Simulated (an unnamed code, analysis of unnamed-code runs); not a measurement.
# KSc2F7 (Cmmm): the host for defect calculations, part 2 of 3

Aim: the runs on the perfect crystal KSc2F7 (Cmmm) that a defect calculation needs first.

unnamed code; plane-wave PAW DFT, PBEsol; relaxation of the host's cell and atoms (the session's first sound run).

So far. Step 3 (Dielectric tensors of the host): The principal values of the electronic dielectric tensor are 2.39, 2.40 and 2.50. The principal values of the static dielectric tensor are 8.52, 9.41 and 12.71. The relaxed cell has a, b, c = 6.507, 10.585, 4.035 Å (conventional setting).

## (4) Primitive cell on a dense mesh

A dense mesh gives the host's converged energy, against which the supercell's sampling is tested.

This step: plane-wave PAW DFT, PBEsol; single point of the host's primitive cell on a dense mesh (unnamed code).

dense/input.yaml reads:

```yaml
crystal:
  lattice:
    - [3.2534989567, -5.2922917781, 0.0]
    - [3.2534989567, 5.2922917781, 0.0]
    - [0.0, 0.0, 4.0348712247]
  atoms:
    - { symbol: K, position: [0.0, 0.0, 0.0] }
    - { symbol: Sc, position: [0.3069351227, 0.6930648773, 0.5] }
    - { symbol: Sc, position: [0.6930648773, 0.3069351227, 0.5] }
    - { symbol: F, position: [0.2977485033, 0.7022514967, 0.0] }
    - { symbol: F, position: [0.7022514967, 0.2977485033, 0.0] }
    - { symbol: F, position: [0.3337226402, 0.0442795502, 0.5] }
    - { symbol: F, position: [0.6662773598, 0.9557204498, 0.5] }
    - { symbol: F, position: [0.0442795502, 0.3337226402, 0.5] }
    - { symbol: F, position: [0.9557204498, 0.6662773598, 0.5] }
    - { symbol: F, position: [0.5, 0.5, 0.5] }
basis:
  ecutwfc: 420
  xc_grid: 2
hamiltonian:
  xc: pbesol
kpoints:
  mp_grid: { grid: [5, 5, 7] }
scf:
  occupations: { method: fermi_dirac, width: 0.01 }
  max_iter: 80
```

Started as:

```bash
$ dft run input.yaml --threads 4 --pin off --max-ram 7536MiB --backend cpu --events-out ev --progress --plain --runs-dir out
```

Numbers of over 12 decimals in the logs are rounded to 6 here.

The program printed:

```text
[...]
Crystal: 10 atoms, lattice volume = 138.949 Å³
Basis set: ecut = 420 eV, 2715 PW (Γ), exchange–correlation on 90×90×54 points (8 copies of the dense FFT grid, shifted against one another)
Bands: 50, of which v1, the nominal top of the filled ones, is band 40 counted from 1 (39 counted from 0)
Symmetry: 8 space group operations
[...]
k-points: 36 of 175
[...]
SCF iter   1: F=—  HF=-11360.112980 eV  |F-HF|=—  |Δ(HF+E_count)|=         —  Δρ=1.49e-2  dr2=1.97e-1  ethr=1.77e-3  ⟨swp⟩=6.2  Hψ=7227  notcnv=0
[...]
SCF iter   7: F=-11360.059031 eV  HF=-11360.059031 eV  |F-HF|=4.21e-8  |Δ(HF+E_count)|=   9.92e-7  Δρ=9.25e-6  dr2=1.32e-7  ethr=1.74e-10  ⟨swp⟩=1.2  Hψ=4598  notcnv=0
SCF 1 converged in 7 iterations: F = -11360.059031 eV  dr2 = 1.32e-7
[...]
SCF converged after 7 iterations
Free energy (F): -11360.059031 eV
[...]
Internal energy: -11360.059031 eV  (E = F + TS)
E sigma→0 (E₀):  -11360.059031 eV
Fermi energy:    5.248192 eV
[...]
```

Wall time 2.1 s (4 threads of Intel Xeon Platinum 8488C (Sapphire Rapids), shared host); peak memory 0.71 GiB; 7.8 s of CPU time.

## (5) Self-consistent run

This step: plane-wave PAW DFT, PBEsol; single point of the defect-free supercell, a test of its k-points (unnamed code).

System of this step: KSc2F7 (Cmmm). It takes space group Cmmm (No. 65, orthorhombic). Conventional cell: a = 6.507 Å, b = 10.585 Å, c = 4.035 Å, α = 90.00°, β = 90.00°, γ = 90.00°. Nearest to K lie 10 F at 2.82 to 3.15 Å. Nearest to Sc lie 7 F at 2.02 to 2.11 Å. Nearest to F lie 2 Sc at 2.02 Å and 1 K at 3.15 Å. F has 2 Sc at 2.09 to 2.11 Å and 2 K at 2.82 Å nearest. Nearest to F lie 2 Sc at 2.04 Å. Farther neighbours and most contacts between anions are not listed.

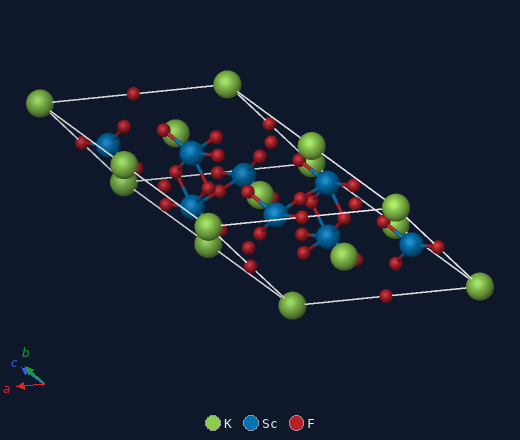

The cell of this step (potassium green, scandium blue, fluorine red). Bonds to atoms that aren't drawn are left out. Some periodic images of atoms are drawn too.

pristine.sampling/input.yaml reads:

```yaml
crystal:
  lattice:
    - [0.0, 10.5845835562, 4.0348712247]
    - [6.5069979135, 0.0, 4.0348712247]
    - [6.5069979135, 10.5845835562, 0.0]
  atoms:
    - { symbol: K, position: [0.0, 0.0, 0.0] }
    - { symbol: K, position: [0.0, 0.0, 0.5] }
    - { symbol: K, position: [0.5, 0.5, 0.0] }
    - { symbol: K, position: [0.5, 0.5, 0.5] }
    - { symbol: Sc, position: [0.0965324387, 0.4034675613, 0.0965324387] }
    - { symbol: Sc, position: [0.0965324387, 0.4034675613, 0.5965324387] }
    - { symbol: Sc, position: [0.5965324387, 0.9034675613, 0.0965324387] }
    - { symbol: Sc, position: [0.5965324387, 0.9034675613, 0.5965324387] }
    - { symbol: Sc, position: [0.4034675613, 0.0965324387, 0.4034675613] }
    - { symbol: Sc, position: [0.4034675613, 0.0965324387, 0.9034675613] }
    - { symbol: Sc, position: [0.9034675613, 0.5965324387, 0.4034675613] }
    - { symbol: Sc, position: [0.9034675613, 0.5965324387, 0.9034675613] }
    - { symbol: F, position: [0.3511257484, 0.6488742516, 0.3511257484] }
    - { symbol: F, position: [0.3511257484, 0.6488742516, 0.8511257484] }
    - { symbol: F, position: [0.8511257484, 0.1488742516, 0.3511257484] }
    - { symbol: F, position: [0.8511257484, 0.1488742516, 0.8511257484] }
    - { symbol: F, position: [0.1488742516, 0.8511257484, 0.1488742516] }
    - { symbol: F, position: [0.1488742516, 0.8511257484, 0.6488742516] }
    - { symbol: F, position: [0.6488742516, 0.3511257484, 0.1488742516] }
    - { symbol: F, position: [0.6488742516, 0.3511257484, 0.6488742516] }
    - { symbol: F, position: [0.0831386799, 0.4168613201, 0.2721397751] }
    - { symbol: F, position: [0.0831386799, 0.4168613201, 0.7721397751] }
    - { symbol: F, position: [0.5831386799, 0.9168613201, 0.2721397751] }
    - { symbol: F, position: [0.5831386799, 0.9168613201, 0.7721397751] }
    - { symbol: F, position: [0.4168613201, 0.0831386799, 0.2278602249] }
    - { symbol: F, position: [0.4168613201, 0.0831386799, 0.7278602249] }
    - { symbol: F, position: [0.9168613201, 0.5831386799, 0.2278602249] }
    - { symbol: F, position: [0.9168613201, 0.5831386799, 0.7278602249] }
    - { symbol: F, position: [0.2278602249, 0.2721397751, 0.4168613201] }
    - { symbol: F, position: [0.2278602249, 0.2721397751, 0.9168613201] }
    - { symbol: F, position: [0.7278602249, 0.7721397751, 0.4168613201] }
    - { symbol: F, position: [0.7278602249, 0.7721397751, 0.9168613201] }
    - { symbol: F, position: [0.2721397751, 0.2278602249, 0.0831386799] }
    - { symbol: F, position: [0.2721397751, 0.2278602249, 0.5831386799] }
    - { symbol: F, position: [0.7721397751, 0.7278602249, 0.0831386799] }
    - { symbol: F, position: [0.7721397751, 0.7278602249, 0.5831386799] }
    - { symbol: F, position: [0.0, 0.5, 0.0] }
    - { symbol: F, position: [0.0, 0.5, 0.5] }
    - { symbol: F, position: [0.5, 0.0, 0.0] }
    - { symbol: F, position: [0.5, 0.0, 0.5] }
basis:
  ecutwfc: 420
  xc_grid: 2
hamiltonian:
  xc: pbesol
kpoints:
  mp_grid: { grid: [1, 1, 1] }
scf:
  occupations: { method: fermi_dirac, width: 0.01 }
  max_iter: 80
```

The program printed:

```text
[...]
Crystal: 40 atoms, lattice volume = 555.794 Å³
Basis set: ecut = 420 eV, 10867 PW (Γ), exchange–correlation on 160×108×180 points (8 copies of the dense FFT grid, shifted against one another)
Bands: 200, of which v1, the nominal top of the filled ones, is band 160 counted from 1 (159 counted from 0)
Symmetry: 32 space group operations
[...]
k-points: 1
[...]
SCF iter   1: F=—  HF=-45439.922025 eV  |F-HF|=—  |Δ(HF+E_count)|=         —  Δρ=1.42e-2  dr2=7.02e-1  ethr=1.77e-3  ⟨swp⟩=6.0  Hψ=747  notcnv=0  defer=6
[...]
SCF iter   7: F=-45439.726229 eV  HF=-45439.726229 eV  |F-HF|=3.09e-7  |Δ(HF+E_count)|=   5.24e-6  Δρ=8.03e-6  dr2=4.62e-7  ethr=1.74e-10  ⟨swp⟩=1.0  Hψ=480  notcnv=0
SCF 1 converged in 7 iterations: F = -45439.726229 eV  dr2 = 4.62e-7
[...]
SCF converged after 7 iterations
Free energy (F): -45439.726229 eV
[...]
Internal energy: -45439.726229 eV  (E = F + TS)
E sigma→0 (E₀):  -45439.726229 eV
Fermi energy:    5.224721 eV
[...]
```

It took 1.6 s on 4 threads; peak memory 0.9 GiB; 5.4 s of CPU time.

This step gave:

| Property | Result |
| --- | --- |
| energy over dense mesh | 0.01275 eV/atom |

## (6) Defect free supercell relaxed from its symmetric sites

This cell, the one that will hold the defects, is built from the relaxed host. Its coarser k-points can move the atoms a little, so it is relaxed from the symmetric sites, as the reference for the test of stability.

This step: plane-wave PAW DFT, PBEsol; relaxation of the defect-free supercell from its symmetric sites (unnamed code).

pristine.symmetric/input.yaml, as its differences from pristine.sampling/input.yaml of step 5:

```diff
@@ -56 +56,12 @@
   max_iter: 80
+output:
+  forces: true
+relax:
+  f_tol: 0.01
+  max_steps: 60
+  escape_saddle: false
+checkpoint:
+  write: "../pristine.symmetric.run"
+  compress: false
+  write_wavefunctions: false
+  write_every: 100000
```

The program printed:

```text
[...]
Crystal: 40 atoms, lattice volume = 555.794 Å³
Basis set: ecut = 420 eV, 10867 PW (Γ), exchange–correlation on 160×108×180 points (8 copies of the dense FFT grid, shifted against one another)
Bands: 200, of which v1, the nominal top of the filled ones, is band 160 counted from 1 (159 counted from 0)
Symmetry: 32 space group operations
[...]
k-points: 1
[...]
SCF iter   1: F=—  HF=-45439.922025 eV  |F-HF|=—  |Δ(HF+E_count)|=         —  Δρ=1.42e-2  dr2=7.02e-1  ethr=1.77e-3  ⟨swp⟩=6.0  Hψ=747  notcnv=0  defer=6
[...]
SCF iter   7: F=-45439.726229 eV  HF=-45439.726229 eV  |F-HF|=3.01e-7  |Δ(HF+E_count)|=   5.29e-6  Δρ=8.10e-6  dr2=4.64e-7  ethr=7.81e-10  ⟨swp⟩=4.0  Hψ=540  notcnv=0
SCF 1 converged in 7 iterations: F = -45439.726229 eV  dr2 = 4.64e-7
[...]
relax step   1: F+E_penalty+E_count = -45439.72622919 eV  Δ(F+E_penalty+E_count) = +0.000e0 eV  max|allowed force component| = 1.005e-1 eV/Å  Δτ_max = 0.0000 Å  (7 SCF iters, dr2 threshold 2.50e-6 eV, accepted)
[...]
relax step   2: F+E_penalty+E_count = -45439.73688515 eV  Δ(F+E_penalty+E_count) = -1.066e-2 eV  max|allowed force component| = 7.483e-2 eV/Å  Δτ_max = 0.0167 Å  (6 SCF iters, dr2 threshold 6.32e-7 eV, accepted)
relax step   3: F+E_penalty+E_count = -45439.75236822 eV  Δ(F+E_penalty+E_count) = -1.548e-2 eV  max|allowed force component| = 4.217e-2 eV/Å  Δτ_max = 0.0852 Å  (7 SCF iters, dr2 threshold 3.50e-7 eV, accepted)
relax step   4: F+E_penalty+E_count = -45439.75449442 eV  Δ(F+E_penalty+E_count) = -2.126e-3 eV  max|allowed force component| = 4.661e-2 eV/Å  Δτ_max = 0.0228 Å  (6 SCF iters, dr2 threshold 5.65e-7 eV, accepted)
relax step   5: F+E_penalty+E_count = -45439.75601570 eV  Δ(F+E_penalty+E_count) = -1.521e-3 eV  max|allowed force component| = 1.533e-3 eV/Å  Δτ_max = 0.0034 Å  (4 SCF iters, dr2 threshold 6.90e-7 eV, accepted)
[...]
SCF iter   3: F=-45439.756016 eV  HF=-45439.756016 eV  |F-HF|=3.56e-8  |Δ(HF+E_count)|=   5.16e-8  Δρ=4.21e-6  dr2=7.21e-8  ethr=3.13e-11  ⟨swp⟩=3.0  Hψ=524  notcnv=0
SCF 6 converged in 3 iterations: F = -45439.756016 eV  dr2 = 7.21e-8
relax step   6: F+E_penalty+E_count = -45439.75601575 eV  Δ(F+E_penalty+E_count) = -5.709e-8 eV  max|allowed force component| = 1.575e-3 eV/Å  Δτ_max = 0.0000 Å  (3 SCF iters, accepted)
SCF converged after 3 iterations
Free energy (F): -45439.756016 eV
[...]
Internal energy: -45439.756016 eV  (E = F + TS)
E sigma→0 (E₀):  -45439.756016 eV
Fermi energy:    5.250055 eV
[...]
--- Forces (eV/Å), atoms counted from 1 ---
  atom   1  K      0.00000000    -0.00000000     0.00000000
  atom   2  K      0.00000000    -0.00000000     0.00000000
  atom   3  K     -0.00000000    -0.00000000     0.00000000
  atom   4  K     -0.00000000     0.00000000     0.00000000
  atom   5  Sc     0.00000000     0.00022209    -0.00000000
  atom   6  Sc     0.00000000     0.00022209     0.00000000
  atom   7  Sc     0.00000000     0.00022209    -0.00000000
  atom   8  Sc     0.00000000     0.00022209    -0.00000000
  atom   9  Sc     0.00000000    -0.00022209     0.00000000
  atom  10  Sc     0.00000000    -0.00022209    -0.00000000
  atom  11  Sc     0.00000000    -0.00022209     0.00000000
  atom  12  Sc     0.00000000    -0.00022209     0.00000000
  atom  13  F     -0.00000000    -0.00027107    -0.00000000
  atom  14  F      0.00000000    -0.00027107    -0.00000000
  atom  15  F      0.00000000    -0.00027107     0.00000000
  atom  16  F     -0.00000000    -0.00027107     0.00000000
  atom  17  F      0.00000000     0.00027107     0.00000000
  atom  18  F      0.00000000     0.00027107     0.00000000
  atom  19  F      0.00000000     0.00027107     0.00000000
  atom  20  F     -0.00000000     0.00027107     0.00000000
  atom  21  F      0.00090623     0.00157470    -0.00000000
  atom  22  F      0.00090623     0.00157470     0.00000000
  atom  23  F      0.00090623     0.00157470    -0.00000000
  atom  24  F      0.00090623     0.00157470    -0.00000000
  atom  25  F     -0.00090623    -0.00157470     0.00000000
  atom  26  F     -0.00090623    -0.00157470     0.00000000
  atom  27  F     -0.00090623    -0.00157470    -0.00000000
  atom  28  F     -0.00090623    -0.00157470    -0.00000000
  atom  29  F      0.00090623    -0.00157470    -0.00000000
  atom  30  F      0.00090623    -0.00157470     0.00000000
  atom  31  F      0.00090623    -0.00157470    -0.00000000
  atom  32  F      0.00090623    -0.00157470     0.00000000
  atom  33  F     -0.00090623     0.00157470    -0.00000000
  atom  34  F     -0.00090623     0.00157470     0.00000000
  atom  35  F     -0.00090623     0.00157470     0.00000000
  atom  36  F     -0.00090623     0.00157470    -0.00000000
  atom  37  F     -0.00000000     0.00000000     0.00000000
  atom  38  F     -0.00000000     0.00000000    -0.00000000
  atom  39  F     -0.00000000     0.00000000    -0.00000000
  atom  40  F     -0.00000000    -0.00000000     0.00000000
  max |Σ_I F_I| component: 4.34e-19 eV/Å
--- Relaxed structure (6 steps of the walk, 6 accepted, 0 SCFs on fresh bases) ---
  F+E_penalty+E_count = -45439.75601575 eV   max|allowed force component| = 1.575e-3 eV/Å
  atoms:
    - { symbol: K, position: [-2.307097837532933e-19, 2.307097837532935e-19, -2.3612496462075216e-19] }
    - { symbol: K, position: [0, 0, 0.5] }
    - { symbol: K, position: [0.5, 0.5, 0.0] }
    - { symbol: K, position: [0.5, 0.5, 0.5] }
    - { symbol: Sc, position: [0.096478, 0.403522, 0.096478] }
    - { symbol: Sc, position: [0.096478, 0.403522, 0.596478] }
    - { symbol: Sc, position: [0.596478, 0.903522, 0.096478] }
    - { symbol: Sc, position: [0.596478, 0.903522, 0.596478] }
    - { symbol: Sc, position: [0.403522, 0.096478, 0.403522] }
    - { symbol: Sc, position: [0.403522, 0.096478, 0.903522] }
    - { symbol: Sc, position: [0.903522, 0.596478, 0.403522] }
    - { symbol: Sc, position: [0.903522, 0.596478, 0.903522] }
    - { symbol: F, position: [0.354911, 0.645089, 0.354911] }
    - { symbol: F, position: [0.354911, 0.645089, 0.854911] }
    - { symbol: F, position: [0.854911, 0.145089, 0.354911] }
    - { symbol: F, position: [0.854911, 0.145089, 0.854911] }
    - { symbol: F, position: [0.145089, 0.854911, 0.145089] }
    - { symbol: F, position: [0.145089, 0.854911, 0.645089] }
    - { symbol: F, position: [0.645089, 0.354911, 0.145089] }
    - { symbol: F, position: [0.645089, 0.354911, 0.645089] }
    - { symbol: F, position: [0.082818, 0.417182, 0.272832] }
    - { symbol: F, position: [0.082818, 0.417182, 0.772832] }
    - { symbol: F, position: [0.582818, 0.917182, 0.272832] }
    - { symbol: F, position: [0.582818, 0.917182, 0.772832] }
    - { symbol: F, position: [0.417182, 0.082818, 0.227168] }
    - { symbol: F, position: [0.417182, 0.082818, 0.727168] }
    - { symbol: F, position: [0.917182, 0.582818, 0.227168] }
    - { symbol: F, position: [0.917182, 0.582818, 0.727168] }
    - { symbol: F, position: [0.227168, 0.272832, 0.417182] }
    - { symbol: F, position: [0.227168, 0.272832, 0.917182] }
    - { symbol: F, position: [0.727168, 0.772832, 0.417182] }
    - { symbol: F, position: [0.727168, 0.772832, 0.917182] }
    - { symbol: F, position: [0.272832, 0.227168, 0.082818] }
    - { symbol: F, position: [0.272832, 0.227168, 0.582818] }
    - { symbol: F, position: [0.772832, 0.727168, 0.082818] }
    - { symbol: F, position: [0.772832, 0.727168, 0.582818] }
    - { symbol: F, position: [0.0, 0.5, 0.0] }
    - { symbol: F, position: [0.0, 0.5, 0.5] }
    - { symbol: F, position: [0.5, 0.0, 0.0] }
    - { symbol: F, position: [0.5, 0.0, 0.5] }
```

It took 9.5 s on 4 threads; peak memory 0.93 GiB.

The steps of the relaxation:

```csv
step,energy less that of the first step (eV),largest force component (eV/Å)
1,0.0000,0.1005
2,-0.0107,0.0748
3,-0.0261,0.0422
4,-0.0283,0.0466
5,-0.0298,0.0015
6,-0.0298,0.0016
```

Forces are held to the 32 operations that the run works with; a distortion that breaks them can't arise in this run.

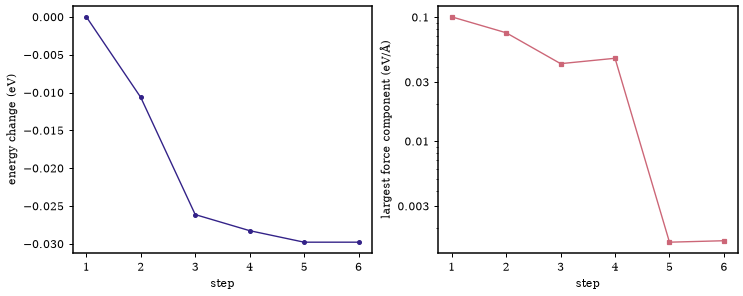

Energy and largest force along the relaxation.

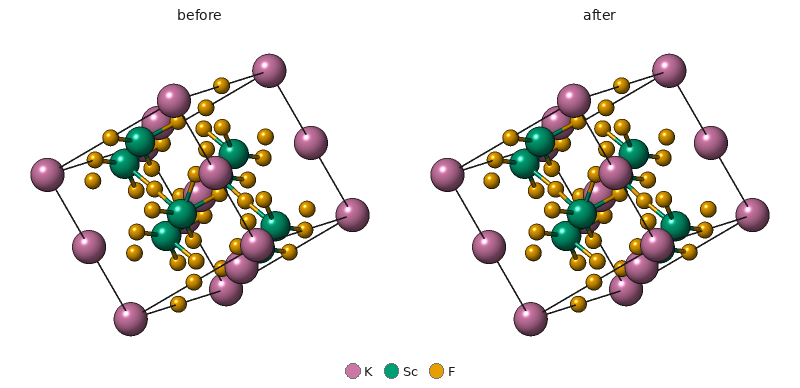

The structure before and after the relaxation, drawn at the same scale. Bonds to atoms that aren't drawn are left out.

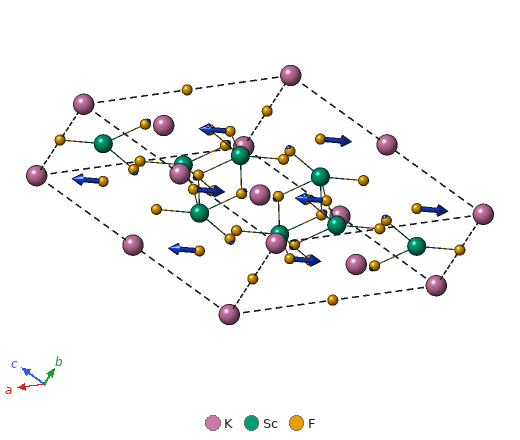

Displacements in the relaxation, exaggerated; the longest in the cell stands for 0.08 Å. Bonds to atoms that aren't drawn are left out. Some periodic images of atoms are drawn too.

The atoms that moved most (Å):

```csv
atom,dx,dy,dz,length
F17,0.000,-0.080,0.000,0.080
F18,0.000,-0.080,0.000,0.080
F13,0.000,0.080,0.000,0.080
F16,0.000,0.080,0.000,0.080
F20,0.000,-0.080,0.000,0.080
F19,0.000,-0.080,0.000,0.080
F14,0.000,0.080,0.000,0.080
F15,0.000,0.080,0.000,0.080
```

The relaxed structure:

```xyz
40
Lattice="0.0000 10.5846 4.0349 6.5070 0.0000 4.0349 6.5070 10.5846 0.0000" Properties=species:S:1:pos:R:3 pbc="T T T"
K     0.0000    0.0000    0.0000
K     3.2535    5.2923    0.0000
K     3.2535    5.2923    4.0349
K     6.5070   10.5846    4.0349
Sc    3.2535    2.0424    2.0174
Sc    6.5070    7.3347    2.0174
Sc    6.5070    7.3347    6.0523
Sc    9.7605   12.6269    6.0523
Sc    3.2535    8.5422    2.0174
Sc    6.5070   13.8345    2.0174
Sc    6.5070   13.8345    6.0523
Sc    9.7605   19.1268    6.0523
F     6.5070    7.5132    4.0349
F     9.7605   12.8055    4.0349
F     3.2535   12.8055    4.0349
F     6.5070   18.0977    4.0349
F     6.5070    3.0714    4.0349
F     9.7605    8.3637    4.0349
F     3.2535    8.3637    4.0349
F     6.5070   13.6560    4.0349
F     4.4899    3.7644    2.0174
F     7.7434    9.0567    2.0174
F     7.7434    9.0567    6.0523
F    10.9969   14.3490    6.0523
F     2.0171    6.8202    2.0174
F     5.2706   12.1125    2.0174
F     5.2706   12.1125    6.0523
F     8.5241   17.4048    6.0523
F     4.4899    6.8202    2.0174
F     7.7434   12.1125    2.0174
F     7.7434   12.1125    6.0523
F    10.9969   17.4048    6.0523
F     2.0171    3.7644    2.0174
F     5.2706    9.0567    2.0174
F     5.2706    9.0567    6.0523
F     8.5241   14.3490    6.0523
F     3.2535    0.0000    2.0174
F     6.5070    5.2923    2.0174
F     0.0000    5.2923    2.0174
F     3.2535   10.5846    2.0174
```

The relaxation ends 0.7 meV an atom lower, with a largest force component of 0.0016 eV/Å.

(Part 2 of 3 ends here.)

[Logs are printed without paths, hosts, clocks, repeated set-up lines and the standing remarks that a program may print on its own settings, such as how far it seeks lower states.]

[Hosts, paths, dates, database ids (printed as entryN), source tags and the programs' standing remarks are cut or masked in the printed files.]

[Runs of the host that timed out are not shown.]

[For some hosts the program warned that the k-mesh of the response run may be too coarse for force constants and the static dielectric constant; such warnings are not always shown.]
